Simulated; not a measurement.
# H_i (6-fold void) in Na3ScF6 (P2_1/c), charge −1, part 2 of 2

How does the lattice of Na3ScF6 (P2_1/c) respond to H_i (6-fold void) at charge −1, and which states lie at the filling edge? The model is a cell of 80 host atoms with 1 H put in.

Plane-wave PAW DFT, LDA; relaxation and single points of a defect supercell at fixed charge in a uniform background.

So far: The structure; Relaxation, LDA.

## (2) Relaxation, LDA (continued)

Level of this step: plane-wave PAW DFT, LDA; relaxation of all atoms of a defect supercell at fixed charge in a uniform background.

Relaxation path:

```tsv
step	energy less that of the first step (eV)	largest force component (eV/Å)
1	0.0000	1.7995
2	-1.3669	1.7309
3	-2.4376	1.0613
4	-2.8796	0.8860
5	-3.1890	0.3849
6	-3.3619	0.2229
7	-3.4467	0.1392
8	-3.4750	0.0371
9	-3.4773	0.0631
10	-3.4834	0.0396
11	-3.4841	0.0145
12	-3.4842	0.0018
```

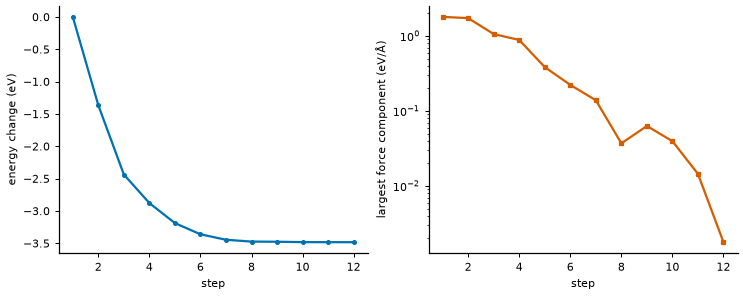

Energy and largest force along the relaxation.

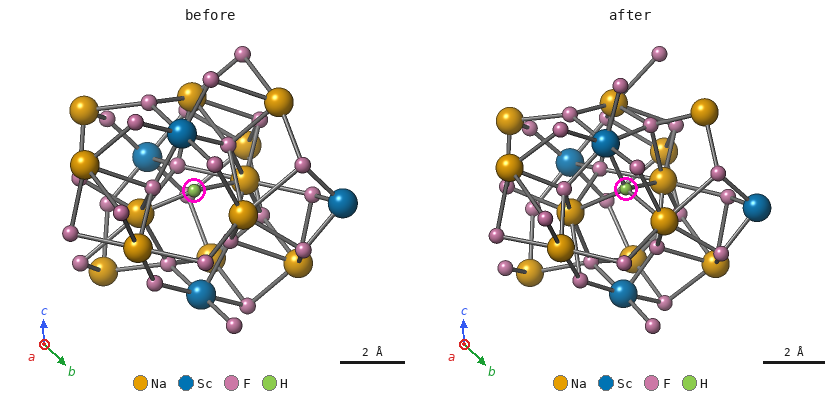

Before and after: the atoms that start within 5 Å of the centre. H81, which moves most, is ringed if it is among them.

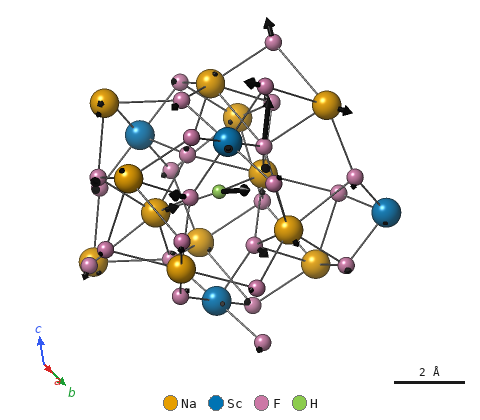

Displacements in the relaxation from the typed sites near the centre, exaggerated, the mean shift taken out; the longest in the cell stands for 0.91 Å.

The atoms that moved most (Å, from the sites as typed, ahead of the random displacement, the mean shift of all atoms taken out):

```tsv
atom	dx	dy	dz	length
H81	-0.272	0.480	0.730	0.914
F57	0.483	0.701	-0.175	0.870
F41	-0.342	0.196	-0.222	0.452
F52	0.229	0.243	-0.242	0.412
F35	-0.256	0.161	-0.248	0.391
Na12	0.054	-0.033	0.315	0.321
Na6	0.057	0.161	0.270	0.320
F33	0.108	-0.212	0.185	0.301
```

The largest force component ends at 0.0018 eV/Å, within the tolerance of 0.01 eV/Å. The energy fell by 3.48 eV, counted from the randomly displaced start.

Neighbours of H81 at the end:

```tsv
atom	distance (Å)
Sc27	1.925
Na14	2.095
Na22	2.138
F41	2.234
F57	2.295
Na6	2.322
F33	2.386
F71	2.615
```

## (3) Single point on the relaxed structure

This run also reports how far each state near the gap is spread.

The input, qm1.point/input.yaml:

```yaml
crystal:
  checkpoint: "../qm1.relax_smeared.run"
  host: checkpoint
total_charge: -1
basis:
  ecutwfc: 420
  xc_grid: 2
hamiltonian:
  xc: lda
kpoints:
  mp_grid: { grid: [1, 1, 1] }
scf:
  occupations: { method: fermi_dirac, width: 0.01 }
  max_iter: 80
output:
  forces: true
  eigenvalues: true
  charged_corrections:
    epsilon: [2.12, 2.1, 2.11]
    static_epsilon: [[7.51, 0.0, -5.63], [0.0, 7.03, 0.0], [-5.63, 0.0, 29.1]]
    defect_position: [0.24675, 0.2619, 0.075462]
  eigenstates: { localisation: true }
  populations: true
  band_densities: [{ bands: [v1, v1] }, { bands: [c1, c1] }]
  write_density: true
  write_potential: true
  volumetric_format: npy
  elf: true
checkpoint:
  write: "../qm1.point.run"
  compress: false
  write_wavefunctions: false
  write_every: 100000
```

Run with:

```console
$ dft run input.yaml --threads 4 --pin off --max-ram 7536MiB --backend cpu --events-out ev --progress --plain --runs-dir out
```

Numbers of over 12 decimals in the logs are rounded to 6 here.

The log of the run:

```text
[...]
crystal.checkpoint: the structure is that of <dir>, a `relax` run, at its step 12: its result, under lda at a charge of -1 e; 81 atoms read, 0 with a starting moment; no density is read with it (checkpoint.read); crystal.structure_sha256 for this input is
[...]
Crystal: 81 atoms, lattice volume = 970.464 Å³
Basis set: ecut = 420 eV, 18977 PW (Γ), exchange–correlation on 200×144×200 points (8 copies of the dense FFT grid, shifted against one another)
Bands: 402, of which v1, the nominal top of the filled ones, is band 321 counted from 1 (320 counted from 0)
Symmetry: 1 space group operations
[...]
k-points: 1
[...]
SCF iter   1: F=—  HF=-90149.335300 eV  |F-HF|=—  |Δ(HF+E_count)|=         —  Δρ=2.48e-2  dr2=4.15e0  ethr=1.77e-3  ⟨swp⟩=6.0  Hψ=1511  notcnv=0  defer=47
[...]
SCF iter  10: F=-90147.985104 eV  HF=-90147.985104 eV  |F-HF|=1.44e-9  |Δ(HF+E_count)|=   2.53e-8  Δρ=9.89e-7  dr2=7.66e-9  ethr=1.56e-11  ⟨swp⟩=7.0  Hψ=1920  notcnv=0
SCF 1 converged in 10 iterations: F = -90147.985104 eV  dr2 = 7.66e-9
[...]
SCF converged after 10 iterations
Free energy (F): -90147.985104 eV
[...]
Internal energy: -90147.985104 eV  (E = F + TS)
E sigma→0 (E₀):  -90147.985104 eV
Fermi energy:    6.640725 eV
[...]
--- Forces (eV/Å), atoms counted from 1 ---
  atom   1  Na     0.00064240     0.00011813     0.00034883
  atom   2  Na    -0.00051293     0.00010494     0.00013278
  [... 3 atoms left out ...]
  atom   6  Na    -0.00057456    -0.00039812    -0.00068779
  [... 7 atoms left out ...]
  atom  14  Na    -0.00038541    -0.00063967     0.00162559
  [... 7 atoms left out ...]
  atom  22  Na     0.00062928    -0.00006966    -0.00028388
  [... 4 atoms left out ...]
  atom  27  Sc    -0.00179968     0.00156117     0.00005616
  [... 5 atoms left out ...]
  atom  33  F     -0.00013163     0.00126061     0.00013363
  [... 7 atoms left out ...]
  atom  41  F      0.00137251     0.00016582     0.00117236
  [... 15 atoms left out ...]
  atom  57  F     -0.00010565    -0.00031688     0.00005459
  [... 15 atoms left out ...]
  atom  73  F      0.00007294     0.00006072     0.00016288
  [... 5 atoms left out ...]
  atom  79  F      0.00022048    -0.00061836    -0.00025348
  [... 1 atom left out ...]
  atom  81  H      0.00081220    -0.00027998     0.00032107
  max |Σ_I F_I| component: 1.23e-5 eV/Å
--- Charged-cell corrections in eV (Makov–Payne, q = -1.000 e, ε = [2.120, 2.100, 2.110] of the electrons, [[7.510, 0.000, -5.630], [0.000, 7.030, 0.000], [-5.630, 0.000, 29.100]] with the ions) ---
[...]
F Makov-Payne    = n/a  (the rows are of the electrons' constant alone; dft place-levels tells what screens the charge)
[...]
--- Band table (eV) ---
[...]
--- Löwdin populations: 81 sites ---
  site symbol       q [e]
     0     Na      8.2261
     1     Na      8.2272
  [... 3 atoms left out ...]
     5     Na      8.2400
  [... 7 atoms left out ...]
    13     Na      8.2534
  [... 7 atoms left out ...]
    21     Na      8.2453
  [... 4 atoms left out ...]
    26     Sc      9.8141
  [... 5 atoms left out ...]
    32      F      7.5540
  [... 7 atoms left out ...]
    40      F      7.6074
  [... 15 atoms left out ...]
    56      F      7.5964
  [... 15 atoms left out ...]
    72      F      7.5615
  [... 5 atoms left out ...]
    78      F      7.5789
  [... 1 atom left out ...]
    80      H      1.4046
  spilling = 0.002673 (of n_electrons = 642.000000)
--- Band densities, each state counted as filled ---
  window                                       electrons  max residual (eV)  cut levels
  bands: [v1, v1]                               2.000000             2.9e-9           0
  bands: [c1, c1]                               2.000000             1.3e-4           0
```

Run time: 20 s. Hardware: 4 threads of Arm Neoverse V1, shared host; peak memory 1.5 GiB.

In the SCF lines HF is the Harris–Foulkes energy and dr2 the Hartree energy of the density residual, in eV; the loop may stop once dr2 is under the threshold and the program's other checks hold. Hψ counts applications of the Hamiltonian.

From eigenstates.tsv, first k-point; energies on the run's zero. The participation number counts the atoms that a state is spread over, of 81; bands count from 0.

```tsv
spin	band	energy (eV)	occupation	participation	largest share on	share
both	315	1.492	2.00	4.0	F51	0.44
both	316	1.551	2.00	5.6	F57	0.34
both	317	1.595	2.00	4.3	F35	0.40
both	318	1.716	2.00	5.7	F51	0.29
both	319	2.114	2.00	3.4	F35	0.43
both	320	4.850	2.00	2.5	H81	0.62
both	321	8.432	0.00	63.8	Sc25	0.05
both	322	8.559	0.00	1.8	Sc26	0.73
both	323	8.601	0.00	4.2	Sc26	0.37
both	324	8.614	0.00	4.5	Sc26	0.33
both	325	8.619	0.00	4.2	Sc26	0.43
```

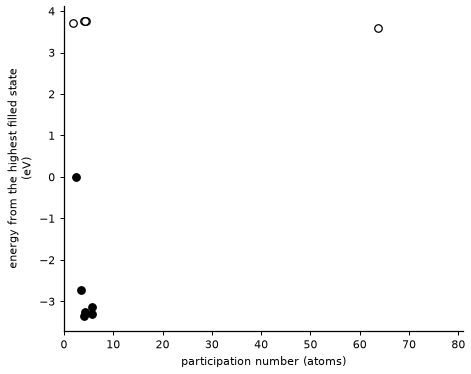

States next to the filling edge at the first k-point: energy against spread. Filled marks are occupied, open marks empty.

Under LDA at the zone centre alone, the highest filled state is spread over 2 of 81 atoms, and the lowest empty one, 3.58 eV above it, is spread over 64 of 81 atoms.

Valence electrons by atom (Löwdin), nearest atoms first, with the excess over far atoms of the same element, which can also hold differences between inequivalent host sites (the log counts sites from 0):

```tsv
atom	distance from the centre (Å)	electrons	excess
H81	0.91	1.405	-
Na6	1.65	8.240	0.016
Na22	1.87	8.245	0.022
F73	2.01	7.561	-0.012
F33	2.24	7.554	-0.019
F41	2.42	7.607	0.034
Sc27	2.50	9.814	0.099
F57	2.64	7.596	0.023
```

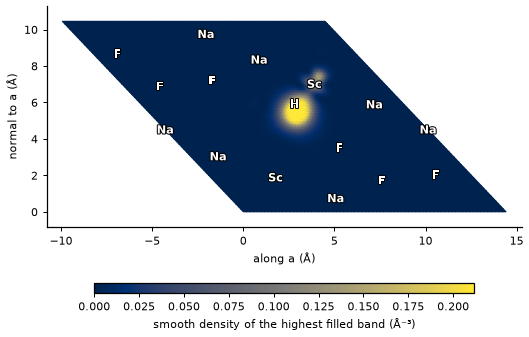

Smooth density of the highest filled band in the ac plane at fractional y = 0.262, through the centre, with atoms of Na and Sc and F and H within 0.45 Å of it.

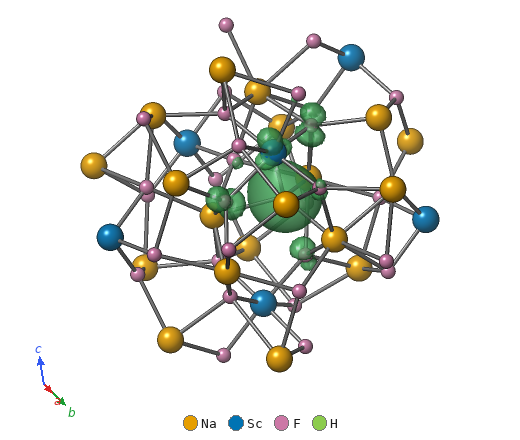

Surface of smooth density of the highest filled band = 0.055 Å⁻³, which holds about 70 % of the integral of its size. Atoms within 5.5 Å of the centre are drawn. H lies hidden behind other atoms in this view.

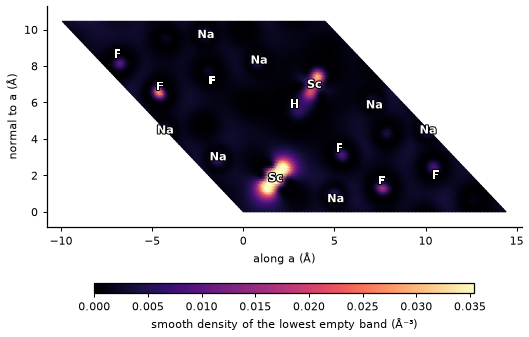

Smooth density of the lowest empty band in the ac plane at fractional y = 0.262, through the centre, with atoms of Na and Sc and F and H within 0.45 Å of it.

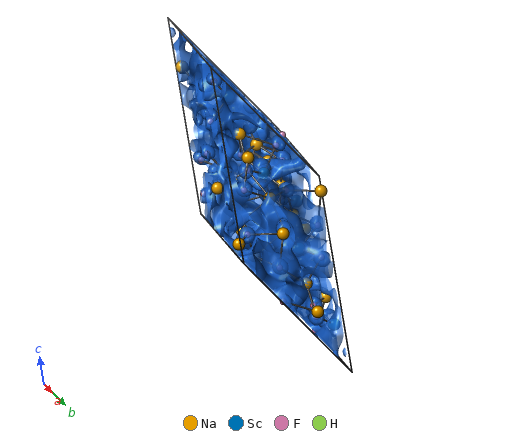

Surface of smooth density of the lowest empty band = 0.0021 Å⁻³, which holds about 70 % of the integral of its size. Bonds to atoms that aren't drawn are left out. H lies hidden behind other atoms in this view.

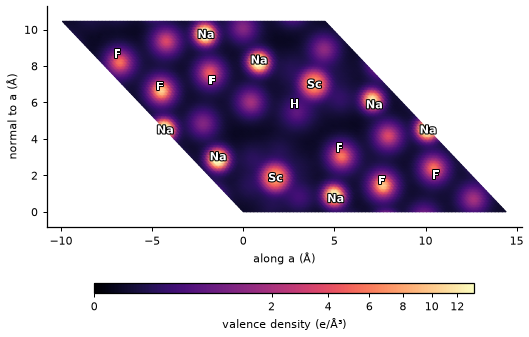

Valence density in the ac plane at fractional y = 0.262, through the centre, with atoms of Na and Sc and F and H within 0.45 Å of it. It is the smooth field of the valence electrons, not physical close to the nuclei. The colour scale is stretched toward low values.

From the caveats of place-levels on the LDA run of this state at the zone centre alone, each cut to its opening words:

- charge −1: how wide its charge is, is not read beside other atoms or cores, and a band state would take no correction
- charge −1: its only k-point is the zone centre, where a defect's energies can be off by tenths of an eV or more
- charge −1: its displacements don't fall off away from the defect: farther atoms stand 0.049 Å off the host's places

## (4) Outcome

```yaml
charge: −1
total_moment: none, the run has no spin polarisation
energy_gained_in_the_first_finished_relaxation_of_this_state_as_set_up: 3.48 eV, from the start as set up
largest_displacement_from_the_places_given_at_the_start: 0.91 Å
neighbours_of_h81: Sc 1.92, Na 2.10, Na 2.14, F 2.23, F 2.29, Na 2.32 Å
correction_by_place_levels_image_charge_and_alignment_lda: 0.12 eV
highest_filled_state_at_the_first_k_point: spread over 2 of 81 atoms
lowest_empty_state_at_the_first_k_point: 3.58 eV above it, spread over 64 of 81 atoms
```

At charge −1 the cell relaxes by 3.48 eV from its start (a figure that depends in part on that start) in its first finished relaxation; after the last one (LDA) atoms stand up to 0.91 Å from the places given at the start; at the first k-point the highest filled state is spread over 2 of 81 atoms and the lowest empty one lies 3.58 eV above it. place-levels (LDA) holds charge −1 at 0 μB, and puts (0/−1) at 4.02 eV above the valence top, with a gap of 7.12 eV. The energy fell by 3.484 eV from the randomly displaced start; against the sites as typed, H81 ends farthest off, by 0.91 Å, once the mean shift is taken out. H81 ends 0.91 Å from where it was put, so the defect's name tells the start alone. Limits: sampling at the zone centre alone can move energies of charged and open-shell states by tenths of an eV or more in cells of this size; LDA makes the gap too small and tends to spread out bound carriers.

[Logs are printed without paths, hosts, clocks, repeated set-up lines and the standing remarks that a program may print on its own settings, such as how far it seeks lower states.]

[Hosts, paths, dates, database ids (printed as entryN), source tags and the programs' standing remarks are cut or masked in the printed files.]

[A defect's name tells the site on which it was built; relaxed atoms can leave that site.]

[For some hosts the program warned that the k-mesh of the response run may be too coarse for force constants and the static dielectric constant; such warnings are not shown here.]
